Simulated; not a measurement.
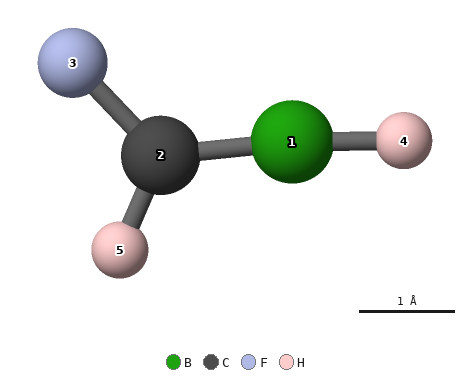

**Figure 1.** The structure (ball-and-stick view, seen on its broad side; atoms are numbered from 1 in the order of the input). Bond lengths as drawn: B–C 1.39 Å, B–H 1.17 Å, C–F 1.35 Å and C–H 1.09 Å.

Single-point calculation of CH2BF

System: CH2BF.
Method: RKS B3LYP-D4/def2-TZVPP.

The geometry comes from this level: PBE0-D4/def2-TZVP.

## The input
```yaml
crystal:
  periodic: [false, false, false]
  atoms:
    - {symbol: B, position_ang: [-0.790105, -0.209309, -0.307338]}
    - {symbol: C, position_ang: [0.470718, 0.127711, 0.182656]}
    - {symbol: F, position_ang: [1.391467, -0.698190, 0.712689]}
    - {symbol: H, position_ang: [-1.864615, -0.389235, -0.742289]}
    - {symbol: H, position_ang: [0.792537, 1.169022, 0.154282]}
basis:
  gaussian: {orbitals: def2-TZVPP}
hamiltonian: {xc: {name: B3LYP}, dispersion: d4}
```

Hardware: 2 threads of Arm Neoverse V1, 95 GiB of memory available, shared host.

Launch command:
```bash
dft run in.yaml --threads 2 --pin off --events-out ev --progress --plain --max-ram 4352MiB
```

## Output
```
Functional definition: B3LYP
  name "B3LYP"
  cite "Stephens, Devlin, Chabalowski & Frisch, J. Phys. Chem. 98, 11623 (1994) doi:10.1021/j100096a001"
  cite "Becke, Phys. Rev. A 38, 3098 (1988) doi:10.1103/PhysRevA.38.3098"
  cite "Lee, Yang & Parr, Phys. Rev. B 37, 785 (1988) doi:10.1103/PhysRevB.37.785"
  cite "Vosko, Wilk & Nusair, Can. J. Phys. 58, 1200 (1980) doi:10.1139/p80-159"
  parameter a0 = 0.2
  parameter ax = 0.72
  parameter ac = 0.81
  exchange = (1 - a0 - ax)*slater_x + ax*b88_x + a0*exact_x
  correlation = (1 - ac)*vwn_rpa_c + ac*lyp_c
623 factors; their error is unknown
mean field evaluation 1: about -4458.1309 eV, gradient 4.1e1 eV
mean field evaluation 2: about -4454.3300 eV, gradient 5.3e1 eV
mean field evaluation 4: about -4461.8881 eV, gradient 2.5e0 eV
mean field evaluation 8: about -4461.9063 eV, gradient 3.5e-1 eV
mean field -4461.90640860 eV, -163.9720361272 hartree, gradient 2.4e-5 eV, S^2 0.000000; 0 other end points of the search recorded, 0 dependent functions left out
reference -4461.90661648 eV, -163.9720437667 hartree; 11, 11 occupied and 110, 110 virtual orbitals, 623 factors
Total energy: -4461.99053488 eV, -163.9751277112 hartree
```

## Results in brief

| quantity | value |
| --- | --- |
| outcome | converged |
| total energy | −4461.9905 eV |
| mean-field energy | −4461.9066 eV |
| dispersion energy | −0.0839 eV |
| SCF solution under orbital rotations | stable |
| wall time | 1 s (CPU time 1.9 s) |
| peak memory | 0.28 GiB |
